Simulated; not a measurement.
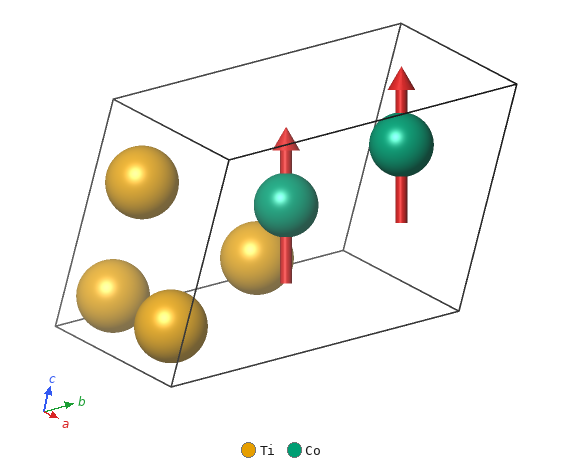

Spheres-only representation of a periodic structure, projected slightly off an axis. The lines enclose the simulation cell; boundary atoms appear with their images. Arrows are the site magnetic moments above 0.25 μB; longer means larger, and red and blue are up and down (without spin-orbit coupling the axis itself is arbitrary).

This is the state reached for Ti$_{2}$Co. Run with an electronic-structure code, DFT PBEsol, scalar-relativistic, plane waves, PAW and these settings: a cutoff energy of 420 eV, 14×14×14 k-mesh, Gaussian smearing of 0.15 eV, collinear spins.

Q: Which kind of magnetic order is this?

A: Ferromagnetic (within this cell). Site moments: 2 Co +1.0 μB. The net spin moment of the whole cell is 1.8 μB.

It goes back to a structure as deposited in the Crystallography Open Database. Earlier steps of the study may have refined or changed the cell and positions. A calculation with the program used it as input.

Run time: the PBEsol single point behind this (6 atoms in its input) took 1.9 min of wall time on one thread of Arm Neoverse V2, with a peak memory of 0.84 GiB. The host was shared, and the program was a development build.
